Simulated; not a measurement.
# NbRu: phonon calculation (part 1 of 2)

NbRu (Pm-3m, 2 atoms in the cell), computed with DFT, PBEsol, PAW with the program's default frozen-core files, scalar-relativistic; harmonic phonons by finite displacements, no spin polarisation.

The structure derives from an entry of the Crystallography Open Database. It belongs to a series of runs on one base structure; here: volume scaled by 0.985, PAW files. Figures and captions count atoms from 1; the log counts them from 0 in places.

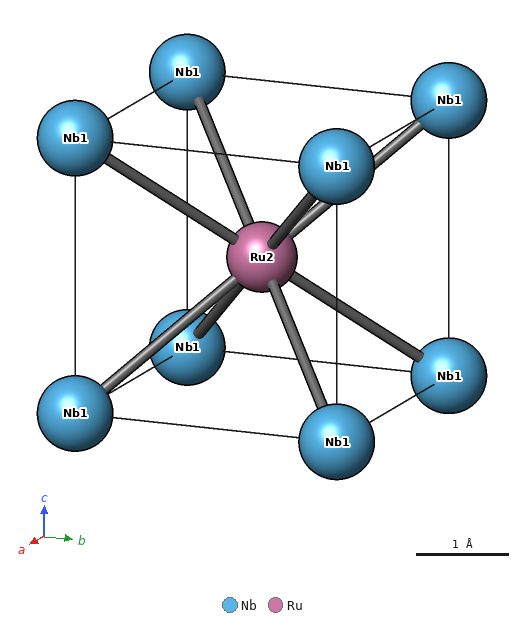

*The structure (ball-and-stick view of the cell of the calculation, seen slightly off an axis; atoms are numbered from 1 in the order of the input). An atom can appear more than once, as a periodic image.*

Near neighbours in the periodic cell (some may lie outside the picture): Nb has 8 Ru at 2.71 Å; Ru has 8 Nb at 2.71 Å.

### Input
```yaml
crystal:
  lattice:
    - [3.12478066875, 0.0, 0.0]
    - [0.0, 3.12478066875, 0.0]
    - [0.0, 0.0, 3.12478066875]
  atoms:
    - { symbol: Nb, position: [0.0, 0.0, 0.0] }
    - { symbol: Ru, position: [0.5, 0.5, 0.5] }
kpoints:
  mp_grid: { grid: [12, 12, 12] }
scf:
  occupations: { method: fermi_dirac, width: 0.1 }
hamiltonian:
  xc: pbesol
  pseudopotentials: { kind: paw }
phonons:
  qmesh: [2, 2, 2]
  qpath:
    path:
      - [0.0, 0.0, 0.0]
      - [0.0, 0.5, 0.0]
      - [0.5, 0.5, 0.0]
      - [0.0, 0.0, 0.0]
      - [0.5, 0.5, 0.5]
      - [0.0, 0.5, 0.0]
      - [0.5, 0.5, 0.5]
      - [0.5, 0.5, 0.0]
    npoints: 6
  temperatures: { t_min: 0, t_max: 1000, t_step: 100 }
```

Run as:
```bash
dft run input.yaml --threads 1 --pin off --max-ram 3072MiB --backend cpu --events-out ev --progress --plain --runs-dir out
```

### Output
```
Engine: dft, x86_64-unknown-linux-gnu
Pseudopotentials: kind: paw
Pseudopotential: Nb, paw, valence charge 13, recommended cutoff 420 eV (normal), Nb.paw
Pseudopotential: Ru, paw, valence charge 16, recommended cutoff 420 eV (normal), Ru.paw
Functional definition: PBEsol
  exchange = pbesol_x
  correlation = pbesol_c
Crystal: 4 atoms, lattice volume = 61.022 Å³
Basis set: ecut = 420 eV, 1229 PW (Γ), exchange–correlation on 48×48×90 points (8 copies of the dense FFT grid, shifted against one another)
Bands: 38, of which v1, the nominal top of the filled ones, is band 29 counted from 1 (28 counted from 0)
Symmetry: 32 space group operations
k-points: 112 of 864
Non-local potential: Nb, projectors of the file, l = 0: 3, l = 1: 2, l = 2: 2, l = 3: 1
Non-local potential: Ru, projectors of the file, l = 0: 3, l = 1: 2, l = 2: 2, l = 3: 1
PAW form: soft (Blöchl's): semilocal exchange-correlation on the pseudo side does not see the compensation charge
PAW frozen core: Nb, regenerated for the run's functional, and the local potential with it (the file was generated under x = pbe(κ = 0.804, μ = 0.2195149727645171), c = pbe(β = 0.06672455060314922))
PAW frozen core: Ru, regenerated for the run's functional, and the local potential with it (the file was generated under x = pbe(κ = 0.804, μ = 0.2195149727645171), c = pbe(β = 0.06672455060314922))
PAW one-centre angular grid: Nb, 590 points (default); XC on 64 Gauss nodes
PAW one-centre angular grid: Ru, 590 points (default); XC on 64 Gauss nodes
Initial density: handed on by an earlier stage of this run
Initial wavefunctions: those handed on with the density
Functional: x = pbesol(κ = 0.804, μ = 0.12345679012345678), c = pbesol(β = 0.046)
SCF iter   1: F=—  HF=-20624.588101 eV  |F-HF|=—  |Δ(HF+E_count)|=         —  Δρ=8.46e-8  dr2=4.39e-12  ethr=1.08e-12  ⟨swp⟩=4.3  Hψ=12622  notcnv=0
preconditioner: auto → Kerker (q_TF=auto, 2.705 Å⁻¹)  [metal: Δε(μ)=0.017 eV  Ē_g=5.252 eV  σ=0.100 eV  W_gap=0.04  n_scr=16 (ndim 8)  ℏωp=24.2 eV  f_vac=0.000  D(μ)=5.74/eV (n_scr^D=60)]
SCF iter   2: F=-20624.588101 eV  HF=-20624.588101 eV  |F-HF|=7.28e-12  |Δ(HF+E_count)|=  7.28e-12  Δρ=3.58e-8  dr2=7.48e-13  ethr=1.00e-12  ⟨swp⟩=3.0  Hψ=10532  notcnv=0
SCF 1 converged in 2 iterations: F = -20624.588101 eV  dr2 = 7.48e-13
  greatest PAW one-centre occupation: 0.999 electrons in one spin orbital (limit 2), on the Ru atom at site 3 (counted from 0), in its partial waves of l = 0
phonons: the bands overlap, so this run is a metal and interpolates without the dipole-dipole term. If the crystal is really an insulator or semiconductor, its LO-TO splitting is missing
Symmetry: 2 space group operations
k-points: 242 of 864 (time reversal used)
iter 1 solved again at ethr=2.19e-7 eV; its pass at ethr=3.10e-3 eV (dr2=1.27e-4 eV) is discarded
SCF iter   1: F=—  HF=-20624.588090 eV  |F-HF|=—  |Δ(HF+E_count)|=         —  Δρ=3.16e-4  dr2=1.34e-4  ethr=2.19e-7  ⟨swp⟩=2.2  Hψ=34805  notcnv=0  defer=9
preconditioner: auto → Kerker (q_TF=auto, 2.705 Å⁻¹)  [metal: Δε(μ)=0.016 eV  Ē_g=5.252 eV  σ=0.100 eV  W_gap=0.04  n_scr=16 (ndim 8)  ℏωp=24.2 eV  f_vac=0.000  D(μ)=5.74/eV (n_scr^D=60)]
SCF iter   2: F=—  HF=-20624.588083 eV  |F-HF|=—  |Δ(HF+E_count)|=   6.14e-6  Δρ=1.61e-4  dr2=4.06e-5  ethr=2.19e-7  ⟨swp⟩=1.0  Hψ=9186  notcnv=0  defer=9
SCF iter   3: F=—  HF=-20624.588081 eV  |F-HF|=—  |Δ(HF+E_count)|=   2.15e-6  Δρ=2.75e-5  dr2=1.65e-6  ethr=6.99e-8  ⟨swp⟩=1.0  Hψ=9186  notcnv=0  defer=9
SCF iter   4: F=—  HF=-20624.588082 eV  |F-HF|=—  |Δ(HF+E_count)|=   9.89e-7  Δρ=6.09e-6  dr2=5.34e-8  ethr=2.85e-9  ⟨swp⟩=1.0  Hψ=9200  notcnv=0  defer=9
SCF iter   5: F=—  HF=-20624.588082 eV  |F-HF|=—  |Δ(HF+E_count)|=   1.48e-8  Δρ=2.01e-6  dr2=6.11e-9  ethr=9.22e-11  ⟨swp⟩=2.0  Hψ=15416  notcnv=0  defer=9
SCF iter   6: F=—  HF=-20624.588082 eV  |F-HF|=—  |Δ(HF+E_count)|=  6.62e-10  Δρ=3.96e-7  dr2=6.31e-11  ethr=1.05e-11  ⟨swp⟩=1.7  Hψ=10475  notcnv=0  defer=9
SCF iter   7: F=-20624.588082 eV  HF=-20624.588082 eV  |F-HF|=3.64e-12  |Δ(HF+E_count)|=  1.46e-11  Δρ=9.00e-8  dr2=3.37e-12  ethr=1.00e-12  ⟨swp⟩=5.0  Hψ=36976  notcnv=0
SCF 2 converged in 7 iterations: F = -20624.588082 eV  dr2 = 3.37e-12
  greatest PAW one-centre occupation: 0.999 electrons in one spin orbital (limit 2), on the Ru atom at site 1 (counted from 0), in its partial waves of l = 0
Symmetry: 8 space group operations
k-points: 112 of 864 (time reversal used)
iter 1 solved again at ethr=2.06e-7 eV; its pass at ethr=3.10e-3 eV (dr2=1.19e-4 eV) is discarded
SCF iter   1: F=—  HF=-20624.588095 eV  |F-HF|=—  |Δ(HF+E_count)|=         —  Δρ=3.17e-4  dr2=2.90e-5  ethr=2.06e-7  ⟨swp⟩=2.9  Hψ=17120  notcnv=0  defer=5
preconditioner: auto → Kerker (q_TF=auto, 2.705 Å⁻¹)  [metal: Δε(μ)=0.014 eV  Ē_g=5.252 eV  σ=0.100 eV  W_gap=0.04  n_scr=16 (ndim 8)  ℏωp=24.2 eV  f_vac=0.000  D(μ)=5.74/eV (n_scr^D=60)]
SCF iter   2: F=—  HF=-20624.588090 eV  |F-HF|=—  |Δ(HF+E_count)|=   5.08e-6  Δρ=1.78e-4  dr2=9.11e-6  ethr=5.00e-8  ⟨swp⟩=1.0  Hψ=4250  notcnv=0  defer=5
SCF iter   3: F=—  HF=-20624.588090 eV  |F-HF|=—  |Δ(HF+E_count)|=   6.50e-7  Δρ=1.99e-5  dr2=1.91e-7  ethr=1.57e-8  ⟨swp⟩=2.0  Hψ=5646  notcnv=0  defer=5
SCF iter   4: F=—  HF=-20624.588089 eV  |F-HF|=—  |Δ(HF+E_count)|=   9.76e-7  Δρ=3.89e-6  dr2=8.18e-9  ethr=3.29e-10  ⟨swp⟩=2.1  Hψ=6990  notcnv=0  defer=5
SCF iter   5: F=—  HF=-20624.588089 eV  |F-HF|=—  |Δ(HF+E_count)|=   1.91e-9  Δρ=8.23e-7  dr2=4.63e-10  ethr=1.41e-11  ⟨swp⟩=2.3  Hψ=7106  notcnv=0  defer=5
SCF iter   6: F=—  HF=-20624.588089 eV  |F-HF|=—  |Δ(HF+E_count)|=  5.82e-11  Δρ=2.35e-7  dr2=2.63e-11  ethr=1.00e-12  ⟨swp⟩=2.3  Hψ=6472  notcnv=0  defer=5
SCF iter   7: F=-20624.588089 eV  HF=-20624.588089 eV  |F-HF|=3.64e-12  |Δ(HF+E_count)|=  3.64e-12  Δρ=3.91e-8  dr2=5.26e-13  ethr=1.00e-12  ⟨swp⟩=5.0  Hψ=16179  notcnv=0
SCF 3 converged in 7 iterations: F = -20624.588089 eV  dr2 = 5.26e-13
iter 1 solved again at ethr=2.63e-11 eV; its pass at ethr=3.10e-3 eV (dr2=1.53e-8 eV) is discarded
SCF iter   1: F=—  HF=-20624.588087 eV  |F-HF|=—  |Δ(HF+E_count)|=         —  Δρ=7.03e-6  dr2=1.44e-8  ethr=2.63e-11  ⟨swp⟩=2.1  Hψ=17213  notcnv=0  defer=5
SCF iter   2: F=—  HF=-20624.588089 eV  |F-HF|=—  |Δ(HF+E_count)|=   1.47e-6  Δρ=3.24e-6  dr2=2.35e-9  ethr=2.47e-11  ⟨swp⟩=2.1  Hψ=6325  notcnv=0  defer=5
SCF iter   3: F=—  HF=-20624.588089 eV  |F-HF|=—  |Δ(HF+E_count)|=  8.73e-11  Δρ=3.73e-7  dr2=4.72e-11  ethr=4.05e-12  ⟨swp⟩=1.0  Hψ=4251  notcnv=0  defer=5
iter 4 did not close the SCF: its close was put off for the readings that it lacked (scf_convergence_deferred on its scf_iter line)
SCF iter   4: F=-20624.588089 eV  HF=-20624.588089 eV  |F-HF|=7.28e-12  |Δ(HF+E_count)|=  7.28e-12  Δρ=7.23e-8  dr2=2.64e-12  ethr=1.00e-12  ⟨swp⟩=1.0  Hψ=4250  notcnv=0  defer=5
iter 5 did not close the SCF: its close was put off for the readings that it lacked (scf_convergence_deferred on its scf_iter line)
SCF iter   5: F=-20624.588089 eV  HF=-20624.588089 eV  |F-HF|=0.00e0  |Δ(HF+E_count)|=  7.28e-12  Δρ=2.10e-8  dr2=2.47e-13  ethr=1.00e-12  ⟨swp⟩=1.0  Hψ=4250  notcnv=0  defer=5
iter 6 did not close the SCF: its close was put off for the readings that it lacked (scf_convergence_deferred on its scf_iter line)
SCF iter   6: F=-20624.588089 eV  HF=-20624.588089 eV  |F-HF|=3.64e-12  |Δ(HF+E_count)|=    0.00e0  Δρ=5.47e-9  dr2=1.95e-14  ethr=1.00e-12  ⟨swp⟩=1.0  Hψ=4250  notcnv=0  defer=5
iter 7 did not close the SCF: its close was put off for the readings that it lacked (scf_convergence_deferred on its scf_iter line)
SCF iter   7: F=-20624.588089 eV  HF=-20624.588089 eV  |F-HF|=3.64e-12  |Δ(HF+E_count)|=  3.64e-12  Δρ=1.27e-9  dr2=7.64e-16  ethr=1.00e-12  ⟨swp⟩=1.0  Hψ=4250  notcnv=0  defer=5
SCF iter   8: F=-20624.588089 eV  HF=-20624.588089 eV  |F-HF|=0.00e0  |Δ(HF+E_count)|=  3.64e-12  Δρ=5.01e-10  dr2=1.19e-16  ethr=1.00e-12  ⟨swp⟩=2.0  Hψ=11236  notcnv=0
SCF 4 converged in 8 iterations: F = -20624.588089 eV  dr2 = 1.19e-16
Symmetry: 4 space group operations
k-points: 172 of 864 (time reversal used)
iter 1 solved again at ethr=1.49e-7 eV; its pass at ethr=3.10e-3 eV (dr2=8.63e-5 eV) is discarded
SCF iter   1: F=—  HF=-20624.588099 eV  |F-HF|=—  |Δ(HF+E_count)|=         —  Δρ=3.30e-4  dr2=2.41e-5  ethr=1.49e-7  ⟨swp⟩=2.0  Hψ=26450  notcnv=0  defer=8
SCF iter   2: F=—  HF=-20624.588096 eV  |F-HF|=—  |Δ(HF+E_count)|=   3.36e-6  Δρ=1.87e-4  dr2=8.29e-6  ethr=4.16e-8  ⟨swp⟩=1.0  Hψ=6528  notcnv=0  defer=8
SCF iter   3: F=—  HF=-20624.588093 eV  |F-HF|=—  |Δ(HF+E_count)|=   3.21e-6  Δρ=1.97e-5  dr2=1.69e-7  ethr=1.43e-8  ⟨swp⟩=2.0  Hψ=9021  notcnv=0  defer=8
SCF iter   4: F=—  HF=-20624.588093 eV  |F-HF|=—  |Δ(HF+E_count)|=   4.39e-8  Δρ=3.64e-6  dr2=6.20e-9  ethr=2.91e-10  ⟨swp⟩=2.0  Hψ=10333  notcnv=0  defer=8
SCF iter   5: F=—  HF=-20624.588093 eV  |F-HF|=—  |Δ(HF+E_count)|=  9.31e-10  Δρ=8.80e-7  dr2=3.81e-10  ethr=1.07e-11  ⟨swp⟩=2.4  Hψ=11462  notcnv=0  defer=8
SCF iter   6: F=—  HF=-20624.588093 eV  |F-HF|=—  |Δ(HF+E_count)|=  6.18e-11  Δρ=2.28e-7  dr2=2.10e-11  ethr=1.00e-12  ⟨swp⟩=2.1  Hψ=9063  notcnv=0  defer=8
SCF iter   7: F=-20624.588093 eV  HF=-20624.588093 eV  |F-HF|=3.64e-12  |Δ(HF+E_count)|=    0.00e0  Δρ=3.88e-8  dr2=4.63e-13  ethr=1.00e-12  ⟨swp⟩=5.0  Hψ=24907  notcnv=0
SCF 5 converged in 7 iterations: F = -20624.588093 eV  dr2 = 4.63e-13
Basis set: ecut = 420 eV, 1195 PW (Γ), FFT grids on a1, a2, a2+a3, exchange–correlation on 48×60×60 points (8 copies of the dense FFT grid, shifted against one another)
SCF iter   1: F=—  HF=-20624.588101 eV  |F-HF|=—  |Δ(HF+E_count)|=         —  Δρ=3.64e-8  dr2=6.48e-13  ethr=1.08e-12  ⟨swp⟩=4.2  Hψ=12724  notcnv=0
preconditioner: auto → Kerker (q_TF=auto, 2.705 Å⁻¹)  [metal: Δε(μ)=0.017 eV  Ē_g=5.247 eV  σ=0.100 eV  W_gap=0.04  n_scr=18 (ndim 8)  ℏωp=24.2 eV  f_vac=0.000  D(μ)=5.74/eV (n_scr^D=68)]
SCF iter   2: F=-20624.588101 eV  HF=-20624.588101 eV  |F-HF|=3.64e-12  |Δ(HF+E_count)|=    0.00e0  Δρ=1.95e-8  dr2=2.06e-13  ethr=1.00e-12  ⟨swp⟩=2.0  Hψ=8057  notcnv=0
SCF 6 converged in 2 iterations: F = -20624.588101 eV  dr2 = 2.06e-13
k-points: 260 of 864 (time reversal used)
iter 1 solved again at ethr=3.96e-8 eV; its pass at ethr=3.10e-3 eV (dr2=2.30e-5 eV) is discarded
SCF iter   1: F=—  HF=-20624.588010 eV  |F-HF|=—  |Δ(HF+E_count)|=         —  Δρ=2.10e-4  dr2=2.80e-5  ethr=3.96e-8  ⟨swp⟩=2.7  Hψ=40638  notcnv=0  defer=2
SCF iter   2: F=—  HF=-20624.588081 eV  |F-HF|=—  |Δ(HF+E_count)|=   7.10e-5  Δρ=1.23e-4  dr2=9.99e-6  ethr=3.96e-8  ⟨swp⟩=1.0  Hψ=9885  notcnv=0  defer=2
SCF iter   3: F=—  HF=-20624.588079 eV  |F-HF|=—  |Δ(HF+E_count)|=   1.87e-6  Δρ=1.44e-5  dr2=1.66e-7  ethr=1.72e-8  ⟨swp⟩=2.0  Hψ=13269  notcnv=0  defer=2
SCF iter   4: F=—  HF=-20624.588078 eV  |F-HF|=—  |Δ(HF+E_count)|=   4.79e-7  Δρ=3.20e-6  dr2=3.12e-9  ethr=2.86e-10  ⟨swp⟩=2.0  Hψ=13363  notcnv=0  defer=2
SCF iter   5: F=—  HF=-20624.588078 eV  |F-HF|=—  |Δ(HF+E_count)|=  4.37e-10  Δρ=7.35e-7  dr2=5.26e-10  ethr=5.37e-12  ⟨swp⟩=2.2  Hψ=16031  notcnv=0  defer=2
SCF iter   6: F=—  HF=-20624.588078 eV  |F-HF|=—  |Δ(HF+E_count)|=  1.38e-10  Δρ=1.53e-7  dr2=1.10e-11  ethr=1.00e-12  ⟨swp⟩=2.0  Hψ=13630  notcnv=0  defer=2
SCF iter   7: F=-20624.588078 eV  HF=-20624.588078 eV  |F-HF|=3.64e-12  |Δ(HF+E_count)|=    0.00e0  Δρ=3.38e-8  dr2=9.61e-13  ethr=1.00e-12  ⟨swp⟩=4.8  Hψ=36099  notcnv=0
SCF 7 converged in 7 iterations: F = -20624.588078 eV  dr2 = 9.61e-13
iter 1 solved again at ethr=1.44e-7 eV; its pass at ethr=3.10e-3 eV (dr2=8.36e-5 eV) is discarded
```

The PBEsol phonon run behind this took 3 min on one thread of Intel Xeon Platinum 8488C (Sapphire Rapids), with a peak memory of 0.8 GiB. The host was shared, so the time is rough. The program was a development build.
